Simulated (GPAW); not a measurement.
# What local fields do to GaN

GaN in the hexagonal space group P6₃mc, a = 3.197 Å and c = 5.207 Å. GPAW computed the response with LDA, with local fields in the random-phase approximation (RPA), on a mesh of 18 × 18 × 12 k-points, with Lorentzian lines of 0.20 eV full width, widened afterwards by a Gaussian of 0.30 eV to dampen the ripples of the k-mesh. The field points across the optic axis.

An outer field makes the electrons answer unevenly within the cell, and that unevenness acts back on them. Leaving it out gives the dashed curve.

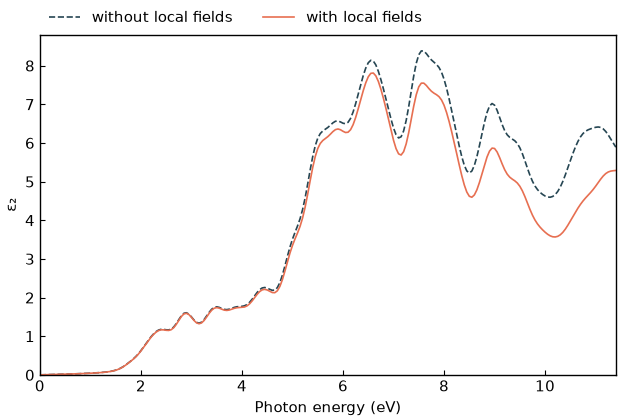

Local fields take the electrons' dielectric constant ε∞ from 5.83 to 5.62, a change of −3.6 %. Over the range shown they shrink the area under ε₂ by 11 %.

Weak waves in the curves can still stem from the k-mesh. Excitons are missing, so measured absorption is stronger near its onset. Since LDA tends to underestimate gaps, a measured spectrum probably starts at higher energy, and what the run absorbs below the true gap is an error of the functional.

Wall times in the study that this comes from, which may hold more runs than are used here (GPAW, LDA, GaN, 4 atoms, cutoff 450 eV), all on 1 thread of Intel Xeon 6975P-C (Granite Rapids), shared host:

| run | k-mesh | local-field cutoff | wall time |
| --- | --- | --- | --- |
| SCF | 9×9×5 | – | 6.5 s |
| states at fixed density | 18×18×12 | – | 2 min |
| dielectric function | 18×18×12 | 60 eV | 8.3 s |

Each time is that of one step. Some steps read the files of earlier runs, which need not all be listed here.
